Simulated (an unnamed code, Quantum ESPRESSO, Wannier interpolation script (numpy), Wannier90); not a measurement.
# MnPt3: anomalous Hall and Nernst conductivities from Wannier functions, part 2 of 3

How large a transverse current does the Berry curvature of MnPt3 drive, and how does it follow the filling?

Quantum ESPRESSO and Wannier90; PBE, plane waves, spinors with spin–orbit coupling; Wannier interpolation.

So far. Step 2 (Self-consistent run): The run ends ferromagnetic, in the typed pattern.

## 6. Subspace and localisation

Level of this step: PBE plane-wave DFT on spinors with spin-orbit coupling, PseudoDojo norm-conserving fully relativistic potentials; Wannier functions (Wannier90).

Wannier90 first disentangles the subspace, then fixes the gauge.

Contents of w.win:

```
num_wann = 72
num_bands = 146
exclude_bands = 1-32
dis_win_max = 64.55
dis_froz_max = 24.71
dis_num_iter = 200
dis_conv_tol = 1e-7
dis_mix_ratio = 0.8
num_iter = 200
conv_tol = 1e-6
conv_window = 4
num_print_cycles = 50
guiding_centres = true
spinors = true
spn_formatted = true
write_u_matrices = true
begin projections
f=0.000000,0.000000,0.000000:s;p;d
f=0.000000,0.500000,0.500000:s;p;d
f=0.500000,0.000000,0.500000:s;p;d
f=0.500000,0.500000,0.000000:s;p;d
end projections
begin unit_cell_cart
ang
 3.90000000 0.00000000 0.00000000
 0.00000000 3.90000000 0.00000000
 0.00000000 0.00000000 3.90000000
end unit_cell_cart
begin atoms_frac
Mn 0.00000000 0.00000000 0.00000000
Pt 0.00000000 0.50000000 0.50000000
Pt 0.50000000 0.00000000 0.50000000
Pt 0.50000000 0.50000000 0.00000000
end atoms_frac
mp_grid = 4 4 4
begin kpoints
 0.0000000000 0.0000000000 0.0000000000
 0.0000000000 0.0000000000 0.2500000000
 0.0000000000 0.0000000000 0.5000000000
 ... (the rest of the uniform mesh)
end kpoints
```

Command:

```bash
$ OMP_NUM_THREADS=1 mpirun -n 8 wannier90.x w > wannier90.out
```

Log:

```text
[excerpt: banners, tables of k-points and intermediate centres left out]
                                    SYSTEM
                                    ------
                              Lattice Vectors (Ang)
                    a_1     3.900000   0.000000   0.000000
                    a_2     0.000000   3.900000   0.000000
                    a_3     0.000000   0.000000   3.900000
                   Unit Cell Volume:      59.31900  (Ang^3)
                        Reciprocal-Space Vectors (Ang^-1)
                    b_1     1.611073   0.000000   0.000000
                    b_2     0.000000   1.611073   0.000000
                    b_3     0.000000   0.000000   1.611073
 *----------------------------------------------------------------------------*
 |   Site       Fractional Coordinate          Cartesian Coordinate (Ang)     |
 +----------------------------------------------------------------------------+
 | mn   1   0.00000   0.00000   0.00000   |    0.00000   0.00000   0.00000    |
 | pt   1   0.00000   0.50000   0.50000   |    0.00000   1.95000   1.95000    |
 | pt   2   0.50000   0.00000   0.50000   |    1.95000   0.00000   1.95000    |
 | pt   3   0.50000   0.50000   0.00000   |    1.95000   1.95000   0.00000    |
 *----------------------------------------------------------------------------*
                                ------------
                                K-POINT GRID
                                ------------
             Grid size =  4 x  4 x  4      Total points =   64
 *---------------------------------- MAIN ------------------------------------*
 |  Number of Wannier Functions               :                72             |
[... cut ...]
  WF centre and spread   40  (  1.968844,  0.013086,  1.231232 )     1.03569965
  WF centre and spread   41  (  2.681433, -0.076744,  1.964679 )     1.05703224
  WF centre and spread   42  (  1.231406,  0.014885,  1.948626 )     1.03497537
  WF centre and spread   43  (  1.900958,  0.712182,  1.949026 )     1.02962545
  WF centre and spread   44  (  1.946641, -0.713672,  1.945190 )     1.03494481
  WF centre and spread   45  (  1.941041,  0.006299,  2.662503 )     1.02803296
  WF centre and spread   46  (  1.944451, -0.009429,  2.661639 )     1.03270535
  WF centre and spread   47  (  1.979884,  0.000710,  1.912348 )     0.84167346
  WF centre and spread   48  (  1.940652, -0.000047,  1.936927 )     0.82425986
  WF centre and spread   49  (  1.950292,  0.003185,  1.931500 )     0.80471768
  WF centre and spread   50  (  1.949895, -0.002316,  1.940420 )     0.80544918
  WF centre and spread   51  (  1.321009,  0.026078,  1.977447 )     1.02292843
  WF centre and spread   52  (  2.660106, -0.011920,  1.968845 )     1.03183591
  WF centre and spread   53  (  2.073276,  0.023974,  1.955133 )     0.85773523
  WF centre and spread   54  (  1.935631, -0.001527,  1.950223 )     0.80531952
  WF centre and spread   55  (  2.663956,  1.920975,  0.003981 )     1.03288417
  WF centre and spread   56  (  1.235902,  1.924252, -0.008996 )     1.03223018
  WF centre and spread   57  (  1.951877,  1.948139, -0.711498 )     1.04161835
  WF centre and spread   58  (  1.944651,  1.945706,  0.715195 )     1.03524771
  WF centre and spread   59  (  1.234128,  1.940041,  0.000622 )     1.03382308
  WF centre and spread   60  (  2.665019,  1.939810, -0.000393 )     1.03237408
  WF centre and spread   61  (  1.962000,  2.670572, -0.001172 )     1.03560551
  WF centre and spread   62  (  1.941104,  2.670564,  0.002464 )     1.03431475
  WF centre and spread   63  (  1.948451,  1.952179,  0.710132 )     1.04091254
  WF centre and spread   64  (  1.953623,  1.953383, -0.712706 )     1.03410015
  WF centre and spread   65  (  1.949633,  1.950030, -0.003545 )     0.80353241
  WF centre and spread   66  (  1.951217,  1.950094,  0.007209 )     0.80474521
  WF centre and spread   67  (  1.949997,  1.950161, -0.001012 )     0.80365226
  WF centre and spread   68  (  1.949988,  1.950908,  0.001406 )     0.80476321
  WF centre and spread   69  (  1.942040,  1.239761,  0.002319 )     1.03241185
  WF centre and spread   70  (  1.956991,  1.239820, -0.004210 )     1.03123740
  WF centre and spread   71  (  1.947760,  1.978266,  0.000118 )     0.83825956
  WF centre and spread   72  (  1.950901,  1.975748, -0.000317 )     0.82428967
  Sum of centres and spreads ( 70.196502, 70.200885, 70.200421 )    66.56751533
         Spreads (Ang^2)       Omega I      =    53.575608888
        ================       Omega D      =     0.001120099
                               Omega OD     =    12.990786346
    Final Spread (Ang^2)       Omega Total  =    66.567515334
 Writing checkpoint file w.chk... done
 *---------------------------------------------------------------------------*
 |                               PLOTTING                                    |
 *---------------------------------------------------------------------------*
 *===========================================================================*
 *===========================================================================*
 All done: wannier90 exiting
```

This step gave:

* gauge-invariant spread: 53.58 Å²
* diagonal spread: 0.001120 Å²
* off-diagonal spread: 12.99 Å²
* total spread: 66.57 Å²

## 7. Check of the interpolation

Before any sum the model is held against the path.

Contents of w.win:

```
(the same file with)
geninterp = true
```

Command:

```bash
$ OMP_NUM_THREADS=1 postw90.x w > geninterp.out
```

Log:

```text
[excerpt: banners, tables of k-points and intermediate centres left out]
                                    SYSTEM
                                    ------
                              Lattice Vectors (Ang)
                    a_1     3.900000   0.000000   0.000000
                    a_2     0.000000   3.900000   0.000000
                    a_3     0.000000   0.000000   3.900000
                   Unit Cell Volume:      59.31900  (Ang^3)
                        Reciprocal-Space Vectors (Ang^-1)
                    b_1     1.611073   0.000000   0.000000
                    b_2     0.000000   1.611073   0.000000
                    b_3     0.000000   0.000000   1.611073
 *----------------------------------------------------------------------------*
 |   Site       Fractional Coordinate          Cartesian Coordinate (Ang)     |
 +----------------------------------------------------------------------------+
 | mn   1   0.00000   0.00000   0.00000   |    0.00000   0.00000   0.00000    |
 | pt   1   0.00000   0.50000   0.50000   |    0.00000   1.95000   1.95000    |
 | pt   2   0.50000   0.00000   0.50000   |    1.95000   0.00000   1.95000    |
 | pt   3   0.50000   0.50000   0.00000   |    1.95000   1.95000   0.00000    |
 *----------------------------------------------------------------------------*
 *-------------------------------- POSTW90 -----------------------------------*
 |  Number of Wannier Functions               :                72             |
 |  Number of electrons per state             :                 1             |
 |  Scissor shift applied to conduction bands :             0.000             |
 |  Number of valence bands                   :       not defined             |
 |  Fermi energy (eV)                         :             0.000             |
[... cut ...]
 |  Global interpolation k-points defined     :                 F             |
 *----------------------------------------------------------------------------*
 *----------------------------------------------------------------------------*
 *------------------------Generic Band Interpolation--------------------------*
 |  Compute Properties at given k-points      :                 T             |
 |  Calculate band gradients                  :                 F             |
 |  Write data into a single file             :                 T             |
 *----------------------------------------------------------------------------*
 *---------------------------------- K-MESH ----------------------------------*
 +----------------------------------------------------------------------------+
 |                    Distance to Nearest-Neighbour Shells                    |
 |                    ------------------------------------                    |
 |          Shell             Distance (Ang^-1)          Multiplicity         |
 |          -----             -----------------          ------------         |
 +----------------------------------------------------------------------------+
 | The b-vectors are chosen automatically                                     |
 | The following shells are used:                       1                     |
 +----------------------------------------------------------------------------+
 |                        Shell   # Nearest-Neighbours                        |
 |                        -----   --------------------                        |
 |                          1               6                                 |
 +----------------------------------------------------------------------------+
 | Completeness relation is fully satisfied [Eq. (B1), PRB 56, 12847 (1997)]  |
 +----------------------------------------------------------------------------+
 |                  b_k Vectors (Ang^-1) and Weights (Ang^2)                  |
 |                  ----------------------------------------                  |
 |            No.         b_k(x)      b_k(y)      b_k(z)        w_b           |
 |            ---        --------------------------------     --------        |
 +----------------------------------------------------------------------------+
 |                           b_k Directions (Ang^-1)                          |
 |                           -----------------------                          |
 |            No.           x           y           z                         |
 |            ---        --------------------------------                     |
 +----------------------------------------------------------------------------+
 Reading restart information from file w.chk :
 written on   at 20:53:49 ... done
 *---------------------------------------------------------------------------*
 |                      Generic Band Interpolation routines                  |
 *---------------------------------------------------------------------------*
 |                                All done.                                  |
 *---------------------------------------------------------------------------*
 *===========================================================================*
 *===========================================================================*
 All done: postw90 exiting
```

Wannier model against the run's bands. The electronic bands at the labelled points (eV, zero at the Fermi level; # counts the bands kept):

```csv
point,#32,#33,#34,#35,#36,#37,#38,#39
Γ,0.71,0.83,0.83,0.95,1.29,1.33,1.39,1.45
X,-1.25,-0.66,-0.59,-0.34,0.54,0.66,0.93,0.94
M,-1.54,-1.45,-1.41,-1.18,0.60,1.26,1.28,1.49
Γ,0.71,0.83,0.83,0.95,1.29,1.33,1.39,1.45
R,-0.51,-0.44,-0.19,-0.16,-0.12,-0.04,0.28,0.36
X,-1.25,-0.66,-0.59,-0.34,0.54,0.66,0.93,0.94
```

The same for DFT:

```csv
point,#32,#33,#34,#35,#36,#37,#38,#39
Γ,0.71,0.83,0.83,0.95,1.29,1.33,1.39,1.45
X,-1.25,-0.66,-0.59,-0.34,0.54,0.66,0.93,0.94
M,-1.54,-1.45,-1.41,-1.18,0.60,1.26,1.28,1.49
Γ,0.71,0.83,0.83,0.95,1.29,1.33,1.39,1.45
R,-0.51,-0.44,-0.19,-0.16,-0.12,-0.04,0.28,0.36
X,-1.25,-0.66,-0.59,-0.34,0.54,0.66,0.93,0.94
```

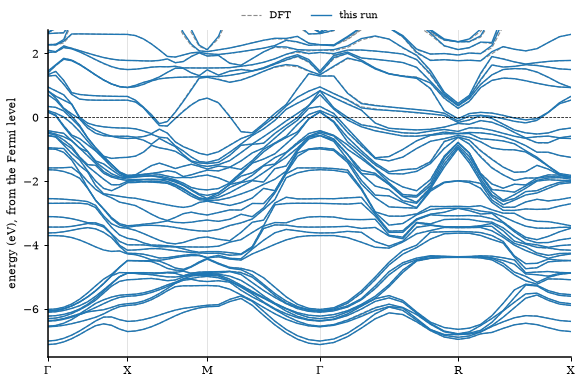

Electronic bands along the path; dashed: DFT.

This step gave:

| Quantity | Value |
| --- | --- |
| miss along the path near the Fermi energy, r.m.s. | 0.0066 eV |
| miss along the path near the Fermi energy, largest | 0.0367 eV |

## 8. Hall conductivity by postw90

postw90 sums the same curvature point by point at zero temperature, here on a coarse mesh as a check of size and sign.

Contents of w.win:

```
(the same file with)
berry = true
berry_task = ahc
berry_kmesh = 16 16 16
berry_curv_adpt_kmesh = 3
berry_curv_adpt_kmesh_thresh = 200
fermi_energy_min = 20.7121
fermi_energy_max = 22.7121
fermi_energy_step = 0.1
```

Command:

```bash
$ OMP_NUM_THREADS=1 mpirun -n 8 postw90.x w > ahc.out
```

Log:

```text
[excerpt: banners, tables of k-points and intermediate centres left out]
                                    SYSTEM
                                    ------
                              Lattice Vectors (Ang)
                    a_1     3.900000   0.000000   0.000000
                    a_2     0.000000   3.900000   0.000000
                    a_3     0.000000   0.000000   3.900000
                   Unit Cell Volume:      59.31900  (Ang^3)
                        Reciprocal-Space Vectors (Ang^-1)
                    b_1     1.611073   0.000000   0.000000
                    b_2     0.000000   1.611073   0.000000
                    b_3     0.000000   0.000000   1.611073
 *----------------------------------------------------------------------------*
 |   Site       Fractional Coordinate          Cartesian Coordinate (Ang)     |
 +----------------------------------------------------------------------------+
 | mn   1   0.00000   0.00000   0.00000   |    0.00000   0.00000   0.00000    |
 | pt   1   0.00000   0.50000   0.50000   |    0.00000   1.95000   1.95000    |
 | pt   2   0.50000   0.00000   0.50000   |    1.95000   0.00000   1.95000    |
 | pt   3   0.50000   0.50000   0.00000   |    1.95000   1.95000   0.00000    |
 *----------------------------------------------------------------------------*
 *-------------------------------- POSTW90 -----------------------------------*
 |  Number of Wannier Functions               :                72             |
 |  Number of electrons per state             :                 1             |
 |  Scissor shift applied to conduction bands :             0.000             |
 |  Number of valence bands                   :       not defined             |
 |  Fermi energy     :      21 steps from   20.712 to   22.712 eV             |
[... cut ...]
 ==========    -5.6164     0.9418 -1379.2672
 Fermi energy (ev):   21.7121
  Points triggering refinement:   37( 0.90%)
 AHC (S/cm)       x          y          z
 ==========    -5.1742   -10.9003 -1202.2388
 Fermi energy (ev):   21.8121
  Points triggering refinement:   48( 1.17%)
 AHC (S/cm)       x          y          z
 ==========     3.9469    -7.8880  -511.8788
 Fermi energy (ev):   21.9121
  Points triggering refinement:    0( 0.00%)
 AHC (S/cm)       x          y          z
 ==========     8.1795     3.6217  -766.3529
 Fermi energy (ev):   22.0121
  Points triggering refinement:    0( 0.00%)
 AHC (S/cm)       x          y          z
 ==========     3.6622     1.0752  -669.7006
 Fermi energy (ev):   22.1121
  Points triggering refinement:    2( 0.05%)
 AHC (S/cm)       x          y          z
 ==========     1.6503     0.6573  -738.1501
 Fermi energy (ev):   22.2121
  Points triggering refinement:    4( 0.10%)
 AHC (S/cm)       x          y          z
 ==========    28.9437   -47.0923  -452.7125
 Fermi energy (ev):   22.3121
  Points triggering refinement:   22( 0.54%)
 AHC (S/cm)       x          y          z
 ==========    -4.9193     1.3253  -354.3854
 Fermi energy (ev):   22.4121
  Points triggering refinement:    0( 0.00%)
 AHC (S/cm)       x          y          z
 ==========     0.2003    -1.1940  -371.8034
 Fermi energy (ev):   22.5121
  Points triggering refinement:    0( 0.00%)
 AHC (S/cm)       x          y          z
 ==========    -1.1674    -2.2886  -308.3615
 Fermi energy (ev):   22.6121
  Points triggering refinement:    8( 0.20%)
 AHC (S/cm)       x          y          z
 ==========     5.2060    -4.8330  -395.4579
 Fermi energy (ev):   22.7121
  Points triggering refinement:    0( 0.00%)
 AHC (S/cm)       x          y          z
 ==========    -1.7186    -0.0395  -413.7590
 *===========================================================================*
 *===========================================================================*
 All done: postw90 exiting
```

T = 0 K, mesh [16, 16, 16]. Table of anomalous Hall conductivity by shift of the Fermi energy, zero at the Fermi energy typed for the model:

```csv
shift of the Fermi energy (eV),yz (S/cm),zx (S/cm),xy (S/cm)
-1.000,-55.4,35.3,-798
-0.900,-11.5,14.7,-896
-0.800,30.7,-16.5,-1046
-0.700,-6,8.2,-1334
-0.600,4.5,-10.7,-1376
-0.500,-12,25.5,-1317
-0.400,5.2,24.5,-1984
-0.300,-2.7,-16.9,-2438
-0.200,6.1,-12.4,-1408
-0.100,-5.6,0.9,-1379
0.000,-5.2,-10.9,-1202
0.100,3.9,-7.9,-512
0.200,8.2,3.6,-766
0.300,3.7,1.1,-670
0.400,1.7,0.7,-738
0.500,28.9,-47.1,-453
0.600,-4.9,1.3,-354
0.700,0.2,-1.2,-372
0.800,-1.2,-2.3,-308
0.900,5.2,-4.8,-396
1.000,-1.7,0,-414
```

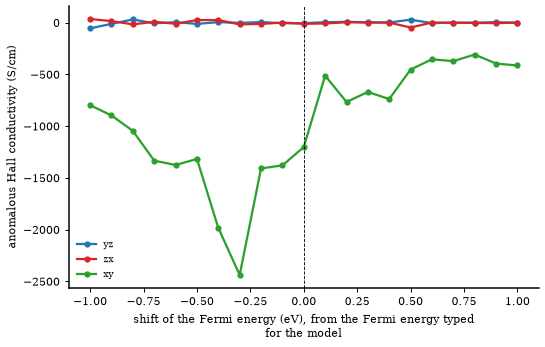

Anomalous Hall conductivity, plotted against shift of the Fermi energy.

The scan is centred on the Fermi energy typed for the model. At zero temperature and on this coarse mesh it is a rough check: at zero shift it gives (-5, -11, -1202) S/cm, and the dense sum at 300 K, made further on, gives (0, 0, -1321) at a Fermi energy moved by -33 meV.

(Continued in part 3 of 3.)

[Logs and program files are shortened in this print: banners, set-up blocks, solver, clock and traceback lines can be left out without a mark of their own.]

[Logs are printed without paths, hosts, clocks, repeated set-up lines and the standing remarks that a program may print on its own settings, such as how far it seeks lower states.]

[Hosts, paths, dates, database ids (printed as entryN), source tags and the programs' standing remarks are cut or masked in the printed files.]

[Where a cell is said to come from a database of computed structures, the database is the Materials Project.]

[Lattice constants of own cells that a recipe calls measured were typed without a cited source.]

[This study's Quantum ESPRESSO runs used version 7.5.]
